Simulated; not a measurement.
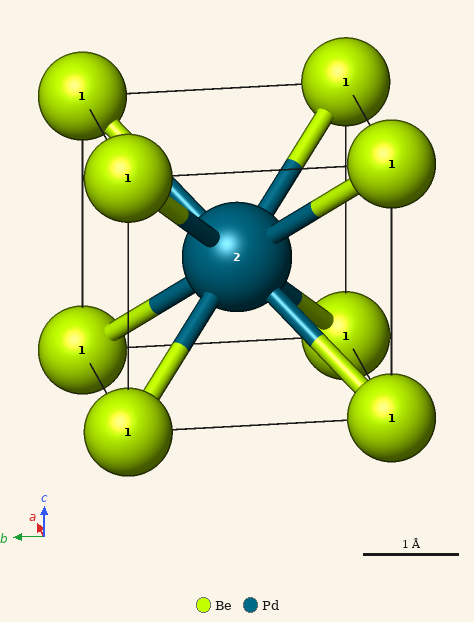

Figure 1. The structure as given in the input (ball-and-stick view of the cell of the calculation, seen at an oblique angle; atoms are numbered from 1 in the order of the input). Near neighbours in the crystal (not all of them lie inside the picture): Be has 8 Pd at 2.44 Å; Pd has 8 Be at 2.44 Å.

## BePd: single-point calculation

BePd (2 atoms in the cell), computed with DFT PBE, scalar-relativistic, plane waves, PAW, no spin polarisation.

The structure derives from an entry of the Crystallography Open Database. Figures and captions count atoms from 1; the log counts them from 0 in places.

**Input file**
```yaml
crystal:
  lattice:
    - [2.813, 0.0, 0.0]
    - [0.0, 2.813, 0.0]
    - [0.0, 0.0, 2.813]
  atoms:
    - { symbol: Be, position: [0.0, 0.0, 0.0] }
    - { symbol: Pd, position: [0.5, 0.5, 0.5] }
basis:
  ecutwfc: 500
  fft_grid_basis: typed
kpoints:
  mp_grid: { grid: [12, 12, 12] }
hamiltonian:
  xc: pbe
  pseudopotentials: { kind: paw }
scf:
  occupations: { method: gaussian, width: 0.05 }
  n_extra_bands: 6
output:
  forces: true
  stress: false
  eigenvalues: true
  bader: false
  write_density: false
  volumetric_format: npy
  band_densities:
    - { e_range: [-0.25, 0.25] }
    - { e_range: [-1.2, 0.0] }
    - { e_range: [0.0, 1.2] }
    - { e_range: [-9.7, -6.45] }
    - { e_range: [-6.45, -3.23] }
  dos:
    e_range: [-30, 8]
    de: 0.02
    method: { smearing: { sigma: 0.03, scheme: gaussian } }
    projected: { site_lists: { Be: [Be], Pd: [Pd] } }
checkpoint:
  read: start.run
  write: ck
  compress: false
  write_wavefunctions: false
  write_every: 100000
```

Launched with:
```bash
dft run input.yaml --threads 1 --pin off --max-ram 2560MiB --backend cpu --events-out ev --progress --plain --runs-dir out
```

**Log**
```
scf.n_extra_bands = 6 over 10 filled bands (N_el = 20.0): the run solves 16 bands
Engine: dft, aarch64-unknown-linux-gnu
Pseudopotentials: kind: paw
Pseudopotential: Be, paw, valence charge 2, recommended cutoff 420 eV (normal), Be.paw
Pseudopotential: Pd, paw, valence charge 18, recommended cutoff 420 eV (normal), Pd.paw
Functional definition: PBE
  parameter kappa = 0.804
  parameter beta = 0.06672455060314922
  exchange = pbe_x(kappa = kappa, mu = beta*pi^2/3)
  correlation = pbe_c(beta = beta)
Crystal: 2 atoms, lattice volume = 22.259 Å³
Basis set: ecut = 500 eV, 587 PW (Γ), exchange–correlation on 48×48×48 points (8 copies of the dense FFT grid, shifted against one another)
Bands: 16, of which v1, the nominal top of the filled ones, is band 10 counted from 1 (9 counted from 0)
Symmetry: 48 space group operations
Space group: Pm-3m (ITA 221), of the structure as read, at distance tolerance 2.8e-5 Å
k-points: 84 of 1728
Non-local potential: Be, projectors of the file, l = 0: 2, l = 1: 2, l = 2: 1
Non-local potential: Pd, projectors of the file, l = 0: 2, l = 1: 2, l = 2: 2, l = 3: 1
PAW form: soft (Blöchl's): semilocal exchange-correlation on the pseudo side does not see the compensation charge
PAW one-centre angular grid: Be, 110 points (default); XC on 64 Gauss nodes
PAW one-centre angular grid: Pd, 590 points (default); XC on 64 Gauss nodes
Initial density: read from a saved state, or passed on in memory by an earlier SCF of this step, an earlier step, the calling program or the single point that the run made first
Stability of the state it starts from, as read at its close in the unpolarized treatment: not read negative (Ritz values of 1 − χ₀K, real part plus size of imaginary part, from 0.98 to 1.1, by its mixing steps under the symmetry group of the SCF that read it)
Initial wavefunctions: pseudopotential atomic-orbital guess
Functional: x = pbe(κ = 0.804, μ = 0.2195149727645171), c = pbe(β = 0.06672455060314922)
iter 1 solved again at ethr=4.21e-8 eV; its pass at ethr=3.10e-3 eV (dr2=8.43e-6 eV) is discarded
SCF iter   1: F=—  HF=-7066.766794 eV  |F-HF|=—  |Δ(HF+E_count)|=         —  Δρ=1.81e-6  dr2=6.28e-10  ethr=4.21e-8  ⟨swp⟩=2.9  Hψ=10712  notcnv=0
eigensolver tolerance schedule: the retry pair's looser diagonalisation over-reported the residual by 13421.70 of it (diagonalisation noise at 0.22 of the residual, at the tolerance the schedule requests for it); recorded, not acted on — ethr = c·dr2/N_el stays at c = 1.0e-1
preconditioner: auto → none  [metal: Δε(μ)=0.031 eV  Ē_g=13.464 eV  σ=0.050 eV  W_gap=0.34  n_scr=6 (ndim 8)  ℏωp=27.3 eV  f_vac=0.000  D(μ)=1.17/eV (n_scr^D=6)]
SCF iter   2: F=-7066.766794 eV  HF=-7066.766794 eV  |F-HF|=2.36e-11  |Δ(HF+E_count)|=  7.23e-10  Δρ=6.02e-7  dr2=3.17e-11  ethr=3.14e-12  ⟨swp⟩=4.6  Hψ=4507  notcnv=0
SCF 1 converged in 2 iterations: F = -7066.766794 eV  dr2 = 3.17e-11
  greatest PAW one-centre occupation: 0.999 electrons in one spin orbital (limit 2), on the Pd atom at site 1 (counted from 0), in its partial waves of l = 0
SCF converged after 2 iterations
Free energy (F): -7066.766794 eV
Harris-Foulkes:  -7066.766794 eV  (|F-HF|=2.36e-11)
Internal energy: -7066.765333 eV  (E = F + TS)
E sigma→0 (E₀):  -7066.766064 eV
Entropy (-TS):   -0.001461 eV (-0.731 meV/atom)
Fermi energy:    16.939102 eV
--- Per-component energies (eV) ---
  E_band       = -189.684873
  E_kinetic    = 534.528170
  E_local      = -2205.390205  (includes V_loc(G=0)·N_el)
  E_nonlocal   = 219.708399
  E_hartree    = 912.774449
  E_xc         = -189.481509
  E_vxc        = -233.896076  (∫ρ·V_xc dr)
  E_paw        = -3809.181986  (= ΣΔE_a)
  E_vpaw       = -330.184428  (= ΣTr[D̂ρ^β])
  E_aug_tail   = 0.000113  (compensation charges beyond the density's cutoff)
  E_ewald      = -2529.722764
  E_smearing   = -0.001461  (= −TS)
  E_closure    = -0.000000  (closes the sum)
  Σ components = -7066.766794   (vs F -7066.766794, Δ=0.00e0)
--- Forces (eV/Å), atoms counted from 1 ---
  atom   1  Be    -0.00000000    -0.00000000    -0.00000000
  atom   2  Pd     0.00000000     0.00000000     0.00000000
  max |Σ_I F_I| component: 1.12e-29 eV/Å
--- Band table (eV; the first three rows and the last of 84) ---
  k-point 0: bands = ["-68.4852", "-34.1231", "-34.1231", "-34.1231", "7.2601", "11.3540", "11.3540", "14.6021", "14.6021", "14.6021", "22.2857", "22.2857", "22.2857", "31.1680", "31.1680", "33.6376"]
  k-point 1: bands = ["-68.4843", "-34.1352", "-34.1221", "-34.1221", "7.3940", "11.3845", "11.4230", "14.4700", "14.4700", "14.6114", "21.7754", "22.5392", "22.5392", "30.9419", "31.6436", "33.7430"]
  k-point 2: bands = ["-68.4818", "-34.1681", "-34.1192", "-34.1192", "7.7782", "11.4690", "11.6137", "14.1378", "14.1378", "14.6371", "20.5913", "23.2353", "23.2353", "30.3549", "32.3036", "34.3747"]
  k-point 83: bands = ["-68.4442", "-34.2633", "-34.2633", "-34.2633", "10.5404", "10.5404", "10.5404", "15.7186", "15.7186", "21.6024", "22.5719", "22.5719", "22.5719", "23.6241", "23.6241", "23.6241"]
--- Band densities, each state counted as filled ---
  window                                       electrons  max residual (eV)  cut levels
  e_range: [-0.25, 0.25]                        0.406250             3.8e-4           0
  e_range: [-1.2, 0]                            0.443287             2.4e-6           0
  e_range: [0, 1.2]                             0.847222             3.8e-4           0
  e_range: [-9.7, -6.45]                        1.334491             2.2e-6           0
  e_range: [-6.45, -3.23]                       6.909722             2.3e-6           0
```

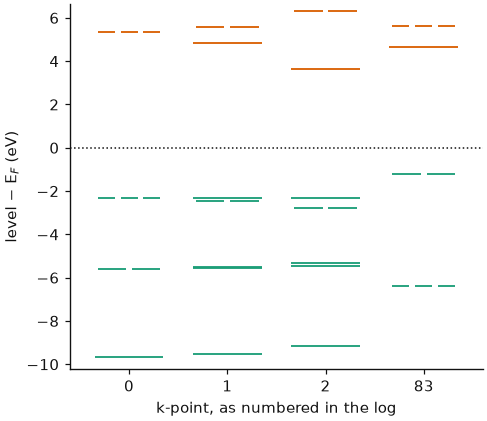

Figure 2. Kohn–Sham levels near the Fermi level (dotted) at the few k-points that the log prints; levels within 0.02 eV of each other stand side by side. The system is metallic on the full mesh.

**Key numbers**

- outcome: converged
- space group (tolerance 0.01 Å): Pm-3m (221)
- electrons treated: 20
- free energy: −7066.7668 eV
- Fermi energy: 16.939 eV
- gap on the k-point mesh: none (metallic)
- largest force (length of the vector): under 0.001 eV/Å
- hardware: 1 thread of Arm Neoverse N1, 98 GiB of memory available, shared host
- wall time: 3.8 s
- peak memory: 0.3 GiB
